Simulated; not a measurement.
**H_O in HfO2 (P2_1/c), charge 0**

Aim: the structure, spin and electronic states of H_O in HfO2 (P2_1/c) with charge 0. The model is a cell of 96 host atoms with 1 O taken out and 1 H put in.

Program: an electronic-structure code. Level of theory: plane-wave PAW DFT, r2SCAN; relaxation and single points of a defect supercell. Results are calculated unless marked as measured.

### 1. Set-up

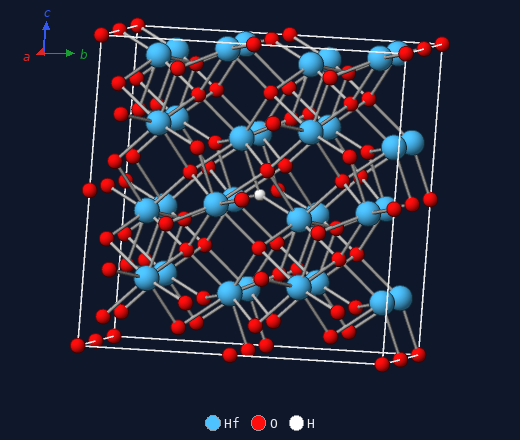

The cell as given, slightly off an axis (hafnium blue, oxygen red, hydrogen white). Bonds to atoms that aren't drawn are left out. Some periodic images of atoms are drawn too.

The cell holds 96 atoms: 32 Hf, 63 O and 1 H. Its edges and angles: a = 10.229 Å, b = 10.363 Å, c = 10.593 Å, α = 90.0°, β = 99.5°, γ = 90.0°. It derives from HfO2 (space group P2_1/c). Nearest the centre at fractional (0.535, 0.583, 0.422): H84 at 0.00 Å, Hf73 at 2.04 Å, Hf2 at 2.05 Å, Hf88 at 2.14 Å, O91 at 2.53 Å, O22 at 2.57 Å, O93 at 2.79 Å, O81 at 2.79 Å.

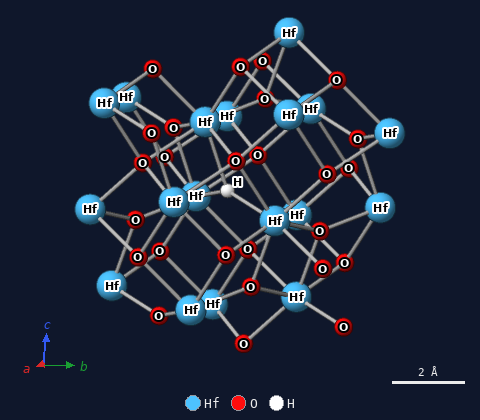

The atoms within 5 Å of the centre.

The host's dielectric constants go in as inputs: principal values (4.69, 5.07, 5.10) for the electrons alone, principal values (14.94, 18.84, 20.97) with the ions, from a response run on this crystal (DFPT, PBEsol) at that run's own cell.

The cell's shortest repeat is 10.2 Å.

The total moment is held at 1 μB.

### 2. Relaxation, r2SCAN

Each atom starts 0.05 Å or so off its site in a random direction. Forces are taken at one point at (¼, ¼, ¼). The electron count is odd, so at least one spin is unpaired; this run locks the moment at 1 μB.

File q0_M1.relax/input.yaml:

```yaml
crystal:
  lattice:
    - [5.1147261, 0.0, 0.00439019]
    - [0.0, 5.18131446, 0.0]
    - [-0.87521973, 0.0, 5.22383692]
  atoms:
    - { symbol: Hf, position: [0.27617736, 0.45817268, 0.70826145] }
    - { symbol: Hf, position: [0.72382264, 0.95817268, 0.79173855] }
    - { symbol: Hf, position: [0.72382264, 0.54182732, 0.29173855] }
    - { symbol: Hf, position: [0.27617736, 0.04182732, 0.20826145] }
    - { symbol: O, position: [0.44799702, 0.74237159, 0.97842199] }
    - { symbol: O, position: [0.55200298, 0.24237159, 0.52157801] }
    - { symbol: O, position: [0.55200298, 0.25762841, 0.02157801] }
    - { symbol: O, position: [0.44799702, 0.75762841, 0.47842199] }
    - { symbol: O, position: [0.06994267, 0.3334755, 0.34426316] }
    - { symbol: O, position: [0.93005733, 0.8334755, 0.15573684] }
    - { symbol: O, position: [0.93005733, 0.6665245, 0.65573684] }
    - { symbol: O, position: [0.06994267, 0.1665245, 0.84426316] }
  supercell: [2, 2, 2]
  defects: [{ substitution: { at: 83, symbol: H } }]
basis:
  ecutwfc: 500
  xc_grid: 2
hamiltonian:
  xc: r2scan
  pseudopotentials: { kind: paw, paw: { folder: soft_1 } }
kpoints:
  mp_grid: { grid: [1, 1, 1], shift: [0.25, 0.25, 0.25] }
magnetization:
  spin_polarized: true
  initial_magnetization: 1
  spin_locking: { lock_magnetization: hard }
scf:
  occupations: { method: fixed }
  max_iter: 100
output:
  forces: true
  charged_corrections:
    epsilon: [[5.04, 0.0, 0.14], [0.0, 5.07, 0.0], [0.14, 0.0, 4.75]]
    static_epsilon: [[20.65, 0.0, 1.35], [0.0, 18.84, 0.0], [1.35, 0.0, 15.26]]
relax:
  f_tol: 0.02
  max_steps: 80
  random_displacement: { amplitude: 0.05, seed: 2561 }
checkpoint:
  write: "../q0_M1.relax.run"
  compress: false
  write_wavefunctions: true
  write_every: 100000
```

Launch:

```sh
$ dft run input.yaml --threads 5 --pin off --max-ram 37683MiB --backend cuda --events-out ev --progress --plain --runs-dir out
```

Numbers of over 12 decimals in the logs are rounded to 6 here.

Log:

```text
[... repeated set-up lines and file paths are left out, and long positions are rounded to six places ...]
Warning: This run holds its total moment fixed (magnetization.spin_locking.lock_magnetization: hard) and mixes its density by anderson or broyden (scf.mixing.algorithm, typed or taken by auto). [...]
Engine: dft, x86_64-unknown-linux-gnu
Pseudopotentials: kind: paw
Pseudopotential: Hf, paw, valence charge 26, recommended cutoff 500 eV (meta_gga), soft_1/Hf.paw
Pseudopotential: O, paw, valence charge 6, recommended cutoff 500 eV (meta_gga), soft_1/O.paw
Pseudopotential: H, paw, valence charge 1, recommended cutoff 500 eV (meta_gga), soft_1/H.paw
Functional definition: r2SCAN
  parameter k0 = 0.174
  parameter k1 = 0.065
  parameter a1 = 4.9479
  exchange = r2scan_x(k0 = k0, k1 = k1, a1 = a1)
  correlation = r2scan_c
device memory: the entry about to start is reckoned to put 11.5 GiB on a device that reports 17.1 GiB free
GPU FFT provider: cuFFT
GPU libraries: cuBLAS 13.8.2, cuFFT 12.4.0, cuSOLVER 12.3.4
Crystal: 96 atoms, lattice volume = 1107.655 Å³
Basis set: ecut = 500 eV, 28081 PW (Γ), exchange–correlation on 150×160×160 points (8 copies of the dense FFT grid, shifted against one another)
Bands: 728, of which v1, the nominal top of the filled ones, is band 606 counted from 1 (605 counted from 0)
Symmetry: 1 space group operations
k-points: 1
Non-local potential: Hf, projectors of the file, l = 0: 3, l = 1: 2, l = 2: 2, l = 3: 3
Non-local potential: O, projectors of the file, l = 0: 2, l = 1: 2, l = 2: 1
Non-local potential: H, projectors of the file, l = 0: 2, l = 1: 1
PAW form: soft (Blöchl's): semilocal exchange-correlation on the pseudo side does not see the compensation charge
PAW frozen core: Hf, regenerated for the run's functional (the file was generated under x = pbe(κ = 0.804, μ = 0.219515), c = pbe(β = 0.066725))
PAW frozen core: O, regenerated for the run's functional (the file was generated under x = pbe(κ = 0.804, μ = 0.219515), c = pbe(β = 0.066725))
PAW one-centre angular grid: Hf, 974 points (default); XC on 224 Gauss nodes
PAW one-centre angular grid: O, 302 points (default); XC on 160 Gauss nodes
PAW one-centre angular grid: H, 302 points (default); XC on 160 Gauss nodes
Initial density: superposition of atomic densities (chi_scale 0.1, normalization cell, long waves kept (reshape's long-wave potential 0.35 eV rms))
Starting moments: Σ|m| = 1 μB on 96 of 96 sites
Initial wavefunctions: pseudopotential atomic-orbital guess
GPU buffer pool allocated for 480000 grid points (all kernels)
GPU transforms: local potential: pruned to the plane-wave sphere, on 75×75×80; band sums: pruned to the plane-wave sphere, on 75×80×80
Functional: x = r2scan, c = r2scan; τ floored in thin density (d = 2e-4 eV/Å³)
SCF iter   1: F=—  HF=-539521.964584 eV  |F-HF|=—  |Δ(HF+E_count)|=         —  Δρ=4.54e-2 (↑4.49e-2 ↓4.54e-2)  dr2=7.68e1  dr2_τ=1.25e0  dr2_m=6.00e-2  M=1.000 μB ∫|m|=1.080 μB  β_m=1.20  ethr=3.10e-3  ⟨swp⟩=5.0  Hψ=4056  notcnv=0  defer=234
preconditioner: auto → Resta (q_TF=auto, 2.769 Å⁻¹)  ε∞=4.6  [insulator: Δε(μ)=0.238 eV  Ē_g=20.031 eV  n_scr=410 (ndim 8)  ℏωp=37.8 eV  f_vac=0.008  ε∞_Penn≈4.6]
spin=Collinear: Resta preconditioning applied to the charge; magnetization (m = ρ↑ − ρ↓) channel mixes plain (no charge-response kernel on spin).
SCF iter   2: F=—  HF=-539513.955749 eV  |F-HF|=—  |Δ(HF+E_count)|=    8.01e0  Δρ=3.09e-2 (↑3.06e-2 ↓3.09e-2)  dr2=3.61e1  dr2_τ=4.46e-1  dr2_m=2.28e-3  M=1.000 μB ∫|m|=1.209 μB  β_m=1.20  ethr=3.10e-3  ⟨swp⟩=2.0  Hψ=2613  notcnv=0  defer=236  κ⁻¹=1.0e0(r=1)
SCF iter   3: F=—  HF=-539510.970184 eV  |F-HF|=—  |Δ(HF+E_count)|=    2.99e0  Δρ=1.37e-2 (↑1.37e-2 ↓1.32e-2)  dr2=7.76e0  dr2_τ=1.36e-1  dr2_m=4.90e-3  M=1.000 μB ∫|m|=1.135 μB  β_m=1.20  ethr=2.98e-3  ⟨swp⟩=3.5  Hψ=3452  notcnv=0  defer=238  κ⁻¹=1.1e-1(r=2)
SCF iter   4: F=—  HF=-539510.109025 eV  |F-HF|=—  |Δ(HF+E_count)|=   8.61e-1  Δρ=5.12e-3 (↑5.12e-3 ↓4.77e-3)  dr2=1.02e0  dr2_τ=1.14e-2  dr2_m=3.00e-3  M=1.000 μB ∫|m|=1.125 μB  β_m=1.20  ethr=6.40e-4  ⟨swp⟩=3.5  Hψ=2743  notcnv=0  defer=241  κ⁻¹=1.3e-2(r=3)
SCF iter   5: F=—  HF=-539510.398631 eV  |F-HF|=—  |Δ(HF+E_count)|=   2.90e-1  Δρ=3.76e-3 (↑3.17e-3 ↓3.76e-3)  dr2=3.54e-1  dr2_τ=9.45e-3  dr2_m=2.54e-3  M=1.000 μB ∫|m|=1.110 μB  β_m=1.20  ethr=8.46e-5  ⟨swp⟩=3.0  Hψ=2438  notcnv=0  defer=241  κ⁻¹=3.2e-3(r=4)
SCF iter   6: F=—  HF=-539510.522769 eV  |F-HF|=—  |Δ(HF+E_count)|=   1.24e-1  Δρ=1.72e-3 (↑1.72e-3 ↓1.46e-3)  dr2=9.78e-2  dr2_τ=1.38e-3  dr2_m=6.97e-4  M=1.000 μB ∫|m|=1.086 μB  β_m=1.20  ethr=2.93e-5  ⟨swp⟩=4.0  Hψ=2439  notcnv=0  defer=241  κ⁻¹=1.3e-3(r=5)
SCF iter   7: F=—  HF=-539510.501634 eV  |F-HF|=—  |Δ(HF+E_count)|=   2.11e-2  Δρ=9.56e-4 (↑8.56e-4 ↓9.56e-4)  dr2=4.12e-2  dr2_τ=3.65e-4  dr2_m=1.28e-4  M=1.000 μB ∫|m|=1.085 μB  β_m=1.20  ethr=8.08e-6  ⟨swp⟩=3.5  Hψ=2435  notcnv=0  defer=241  κ⁻¹=3.7e-4(r=6)
SCF iter   8: F=—  HF=-539510.505271 eV  |F-HF|=—  |Δ(HF+E_count)|=   3.64e-3  Δρ=5.60e-4 (↑5.60e-4 ↓3.38e-4)  dr2=1.07e-2  dr2_τ=3.01e-4  dr2_m=8.24e-4  M=1.000 μB ∫|m|=1.089 μB  β_m=1.20  ethr=3.41e-6  ⟨swp⟩=4.0  Hψ=2427  notcnv=0  defer=241  κ⁻¹=7.4e-5(r=7)
SCF iter   9: F=—  HF=-539510.498789 eV  |F-HF|=—  |Δ(HF+E_count)|=   6.48e-3  Δρ=4.38e-4 (↑4.38e-4 ↓2.83e-4)  dr2=8.39e-3  dr2_τ=1.26e-4  dr2_m=2.74e-4  M=1.000 μB ∫|m|=1.085 μB  β_m=1.20  ethr=8.86e-7  ⟨swp⟩=2.0  Hψ=2819  notcnv=0  defer=241  κ⁻¹=1.0e-5(r=8)
SCF iter  10: F=—  HF=-539510.507660 eV  |F-HF|=—  |Δ(HF+E_count)|=   8.87e-3  Δρ=2.22e-4 (↑2.22e-4 ↓2.17e-4)  dr2=1.75e-3  dr2_τ=3.48e-5  dr2_m=2.00e-5  M=1.000 μB ∫|m|=1.086 μB  β_m=1.20  ethr=6.93e-7  ⟨swp⟩=3.5  Hψ=2433  notcnv=0  defer=241  κ⁻¹=1.0e-5(r=8)
SCF iter  11: F=—  HF=-539510.509698 eV  |F-HF|=—  |Δ(HF+E_count)|=   2.04e-3  Δρ=1.75e-4 (↑1.75e-4 ↓1.37e-4)  dr2=9.38e-4  dr2_τ=2.12e-5  dr2_m=3.80e-5  M=1.000 μB ∫|m|=1.084 μB  β_m=1.20  ethr=1.45e-7  ⟨swp⟩=2.5  Hψ=2555  notcnv=0  defer=241  κ⁻¹=1.9e-5(r=8)
SCF iter  12: F=—  HF=-539510.509908 eV  |F-HF|=—  |Δ(HF+E_count)|=   2.11e-4  Δρ=1.09e-4 (↑1.09e-4 ↓1.05e-4)  dr2=3.63e-4  dr2_τ=5.86e-6  dr2_m=3.81e-6  M=1.000 μB ∫|m|=1.084 μB  β_m=1.20  ethr=7.74e-8  ⟨swp⟩=2.5  Hψ=2423  notcnv=0  defer=241  κ⁻¹=7.0e-5(r=8)
SCF iter  13: F=—  HF=-539510.510045 eV  |F-HF|=—  |Δ(HF+E_count)|=   1.37e-4  Δρ=3.41e-5 (↑3.41e-5 ↓3.23e-5)  dr2=3.83e-5  dr2_τ=5.32e-7  dr2_m=7.05e-7  M=1.000 μB ∫|m|=1.084 μB  β_m=1.20  ethr=3.00e-8  ⟨swp⟩=2.5  Hψ=2432  notcnv=0  defer=241  κ⁻¹=7.9e-5(r=8)
[...]
relax step   7: F+E_penalty+E_count = -539512.68391391 eV  Δ(F+E_penalty+E_count) = -2.652e-3 eV  max|allowed force component| = 2.607e-2 eV/Å  Δτ_max = 0.0104 Å  (7 SCF iters, dr2 threshold 9.95e-7 eV, accepted)
relax step   8: F+E_penalty+E_count = -539512.68370950 eV  Δ(F+E_penalty+E_count) = +2.044e-4 eV  max|allowed force component| = 3.663e-2 eV/Å  Δτ_max = 0.0214 Å  (9 SCF iters, rejected (line search))
SCF iter   1: F=—  HF=-539512.676174 eV  |F-HF|=—  |Δ(HF+E_count)|=         —  Δρ=2.04e-4 (↑2.00e-4 ↓2.04e-4)  dr2=1.04e-3  dr2_τ=2.75e-3  dr2_m=8.66e-6  M=1.000 μB ∫|m|=1.073 μB  β_m=1.20  ethr=5.26e-7  ⟨swp⟩=5.0  Hψ=3397  notcnv=0  defer=241
SCF iter   2: F=—  HF=-539512.677911 eV  |F-HF|=—  |Δ(HF+E_count)|=   1.74e-3  Δρ=1.41e-4 (↑1.41e-4 ↓1.41e-4)  dr2=5.10e-4  dr2_τ=7.51e-6  dr2_m=1.45e-7  M=1.000 μB ∫|m|=1.073 μB  β_m=1.20  ethr=8.61e-8  ⟨swp⟩=2.0  Hψ=2828  notcnv=0  defer=241  κ⁻¹=1.0e0(r=1)
SCF iter   3: F=—  HF=-539512.677915 eV  |F-HF|=—  |Δ(HF+E_count)|=   4.06e-6  Δρ=7.41e-5 (↑7.39e-5 ↓7.41e-5)  dr2=1.40e-4  dr2_τ=1.79e-6  dr2_m=1.14e-7  M=1.000 μB ∫|m|=1.073 μB  β_m=1.20  ethr=4.21e-8  ⟨swp⟩=2.0  Hψ=2177  notcnv=0  defer=236  κ⁻¹=4.6e-2(r=2)
SCF iter   4: F=—  HF=-539512.684567 eV  |F-HF|=—  |Δ(HF+E_count)|=   6.65e-3  Δρ=2.88e-5 (↑2.88e-5 ↓2.86e-5)  dr2=2.46e-5  dr2_τ=2.49e-7  dr2_m=3.48e-8  M=1.000 μB ∫|m|=1.073 μB  β_m=1.20  ethr=1.16e-8  ⟨swp⟩=2.5  Hψ=2430  notcnv=0  defer=236  κ⁻¹=1.0e-3(r=3)
SCF iter   5: F=—  HF=-539512.684569 eV  |F-HF|=—  |Δ(HF+E_count)|=   2.03e-6  Δρ=1.30e-5 (↑1.24e-5 ↓1.30e-5)  dr2=6.03e-6  dr2_τ=6.27e-8  dr2_m=3.68e-8  M=1.000 μB ∫|m|=1.073 μB  β_m=1.20  ethr=2.03e-9  ⟨swp⟩=2.0  Hψ=2368  notcnv=0  defer=236  κ⁻¹=5.0e-4(r=4)
SCF iter   6: F=—  HF=-539512.684569 eV  |F-HF|=—  |Δ(HF+E_count)|=   3.17e-8  Δρ=4.90e-6 (↑4.85e-6 ↓4.90e-6)  dr2=8.35e-7  dr2_τ=1.31e-8  dr2_m=1.00e-8  M=1.000 μB ∫|m|=1.073 μB  β_m=1.20  ethr=4.98e-10  ⟨swp⟩=2.5  Hψ=2430  notcnv=0  defer=236  κ⁻¹=1.8e-4(r=5)
SCF iter   7: F=—  HF=-539512.684569 eV  |F-HF|=—  |Δ(HF+E_count)|=   1.30e-7  Δρ=3.61e-6 (↑3.60e-6 ↓3.61e-6)  dr2=3.05e-7  dr2_τ=4.15e-9  dr2_m=7.36e-10  M=1.000 μB ∫|m|=1.073 μB  β_m=1.20  ethr=6.90e-11  ⟨swp⟩=2.5  Hψ=2369  notcnv=0  defer=236  κ⁻¹=2.9e-5(r=6)
SCF iter   8: F=-539512.684569 eV  HF=-539512.684569 eV  |F-HF|=6.43e-8  |Δ(HF+E_count)|=   1.53e-7  Δρ=2.26e-6 (↑2.25e-6 ↓2.26e-6)  dr2=8.55e-8  dr2_τ=1.49e-9  dr2_m=5.34e-10  M=1.000 μB ∫|m|=1.073 μB  ethr=8.26e-12  ⟨swp⟩=2.5  Hψ=4879  notcnv=0
SCF 9 converged in 8 iterations: F = -539512.684569 eV  dr2 = 8.55e-8
relax step   9: F+E_penalty+E_count = -539512.68456944 eV  Δ(F+E_penalty+E_count) = -6.555e-4 eV  max|allowed force component| = 1.154e-2 eV/Å  Δτ_max = 0.0102 Å  (8 SCF iters, accepted)
NSCF: frozen V_eff on 1 k-points
the band table was solved once a step of the walk had ended and its energy, with any forces and stress, was formed, with the checks that follow a solve (6107 applications of the Hamiltonian). They found nothing against the state; [...]
iter 1 solved again at ethr=7.07e-12 eV; its pass at ethr=3.10e-3 eV (dr2=8.56e-8 eV) is discarded
SCF iter   1: F=—  HF=-539512.684569 eV  |F-HF|=—  |Δ(HF+E_count)|=         —  Δρ=2.26e-6 (↑2.25e-6 ↓2.26e-6)  dr2=8.55e-8  dr2_τ=1.49e-9  dr2_m=5.34e-10  M=1.000 μB ∫|m|=1.073 μB  β_m=1.20  ethr=7.07e-12  ⟨swp⟩=2.0  Hψ=5255  notcnv=0
SCF iter   2: F=-539512.684569 eV  HF=-539512.684569 eV  |F-HF|=3.85e-8  |Δ(HF+E_count)|=   3.11e-8  Δρ=1.73e-6 (↑1.73e-6 ↓1.73e-6)  dr2=5.52e-8  dr2_τ=7.84e-10  dr2_m=2.21e-11  M=1.000 μB ∫|m|=1.073 μB  ethr=7.06e-12  ⟨swp⟩=3.0  Hψ=3696  notcnv=0
SCF 10 converged in 2 iterations: F = -539512.684569 eV  dr2 = 5.52e-8
NSCF: frozen V_eff on 1 k-points
the band table was solved once a step of the walk had ended and its energy, with any forces and stress, was formed, with the checks that follow a solve (4535 applications of the Hamiltonian). They found nothing against the state; [...]
SCF converged after 2 iterations
Stability not checked: this state was not tested for a lower state beside it, because the mixer in use, unlike msr1, does not test its closes by its own steps (another_mixer; see scf.mixing.algorithm and scf.lower_state_search)
Magnetization: 1.0000 μB (606.0000 up, 605.0000 down)
Absolute magnetization: 1.0870 μB (∫|ρ↑−ρ↓|, with the PAW one-centre terms)
Spin contamination: 0.0023 ħ² per cell (⟨S²⟩ above its minimum at these occupations)
Per-site moments (μB) at R_I (Å): [(0.000598568, 0.835352), (0.00660629, 0.837196), (0.0011565, 0.839848), [... 93 left out ...]
Free energy (F): -539512.684569 eV
Harris-Foulkes:  -539512.684569 eV  (|F-HF|=3.85e-8)
Internal energy: -539512.684569 eV  (E = F + TS)
E sigma→0 (E₀):  -539512.684569 eV
Fermi energy:    16.637169 (↑ 16.637169, ↓ 12.447334) eV
--- Per-component energies (eV) ---
  E_band       = -2330.209203
  E_kinetic    = 23704.568934
  E_local      = -237133.514892  (includes V_loc(G=0)·N_el)
  E_nonlocal   = 5218.372907
  E_hartree    = 112751.115413
  E_xc         = -12568.347039
  E_vxc        = -15455.026683  (∫ρ·V_xc dr)
  E_paw        = -257537.111841  (= ΣΔE_a)
  E_vpaw       = -5021.249251  (= ΣTr[D̂ρ^β])
  E_aug_tail   = 0.019829  (compensation charges beyond the density's cutoff)
  E_vtau       = 854.390460  (kinetic-family band-sum trace: ∫τ·v_τ [+ j·A + Jᵃ·Aᵃ] dr)
  E_ewald      = -173956.065321
  E_core_change = 8.277441  (= ΣΔE_core)
  E_smearing   = -0.000000  (= −TS)
  E_closure    = -0.000000  (closes the sum)
  Σ components = -539512.684569   (vs F -539512.684569, Δ=0.00e0)
--- Forces (eV/Å), atoms counted from 1 ---
  atom   1  Hf     0.00040498     0.00165022     0.00305218
  atom   2  Hf     0.00635015     0.00679667     0.00509168
  [... 8 atoms left out ...]
  atom  11  O      0.00200622    -0.00803043    -0.00576234
  [... 10 atoms left out ...]
  atom  22  O      0.00128896    -0.00205585     0.00242844
  [... 12 atoms left out ...]
  atom  35  O      0.00161511    -0.00561841     0.00098430
  [... 37 atoms left out ...]
  atom  73  Hf     0.00300080     0.00189917     0.00242057
  [... 7 atoms left out ...]
  atom  81  O     -0.00147022     0.00219146     0.00452921
  [... 2 atoms left out ...]
  atom  84  H     -0.00152158     0.00021790    -0.00040574
  [... 3 atoms left out ...]
  atom  88  Hf    -0.00651219    -0.00588966     0.00045752
  [... 2 atoms left out ...]
  atom  91  O     -0.00475052    -0.00010312    -0.00009384
  [... 1 atom left out ...]
  atom  93  O      0.00033624    -0.00300107    -0.00401128
  [... 3 atoms left out ...]
  max |Σ_I F_I| component: 1.49e-3 eV/Å
--- Band table (eV) ---
  k-point 0 ↑: bands = ["-49.5934", "-49.5576", "-49.5221", "-49.4406", [... 720 left out ...] "21.7769", "21.7916", "21.8256", "21.8844"]
  k-point 0 ↓: bands = ["-49.5855", "-49.5539", "-49.5219", "-49.4404", [... 720 left out ...] "21.7886", "21.8084", "21.8372", "21.8978"]
--- Relaxed structure (9 steps of the walk, 8 accepted, 0 SCFs on fresh bases) ---
  F+E_penalty+E_count = -539512.68456944 eV   max|allowed force component| = 1.154e-2 eV/Å
  atoms:
    - { symbol: Hf, position: [0.135937, 0.227757, 0.353875] }
    - { symbol: Hf, position: [0.355630, 0.475748, 0.395475] }
    [... 8 atoms left out ...]
    - { symbol: O, position: [0.467522, 0.338661, 0.327422] }
    [... 10 atoms left out ...]
    - { symbol: O, position: [0.466366, 0.419105, 0.572983] }
    [... 12 atoms left out ...]
    - { symbol: O, position: [0.464077, 0.828289, 0.331159] }
    [... 37 atoms left out ...]
    - { symbol: Hf, position: [0.641509, 0.725055, 0.351211] }
    [... 7 atoms left out ...]
    - { symbol: O, position: [0.534317, 0.664507, 0.174692] }
    [... 2 atoms left out ...]
    - { symbol: H, position: [0.528787, 0.587668, 0.430105] }
    [... 3 atoms left out ...]
    - { symbol: Hf, position: [0.641258, 0.518293, 0.608504] }
    [... 2 atoms left out ...]
    - { symbol: O, position: [0.769475, 0.628214, 0.511789] }
    [... 1 atom left out ...]
    - { symbol: O, position: [0.535124, 0.664951, 0.671265] }
    [... 3 atoms left out ...]
```

It took 41 s on 1 × NVIDIA H100 80GB HBM3 with 5 threads of AMD EPYC 7R13 (Zen 3), shared host; peak memory 4.3 GiB; 74 s of CPU time.

(Part 1 of 2 ends here.)

[Logs are printed without paths, hosts, clocks, repeated set-up lines and the standing remarks that a program may print on its own settings, such as how far it seeks lower states.]

[Hosts, paths, dates, database ids (printed as entryN), source tags and the programs' standing remarks are cut or masked in the printed files.]

[A defect's name tells the site on which it was built; relaxed atoms can leave that site.]

[For some hosts the program warned that the k-mesh of the response run may be too coarse for force constants and the static dielectric constant; such warnings are not shown here.]
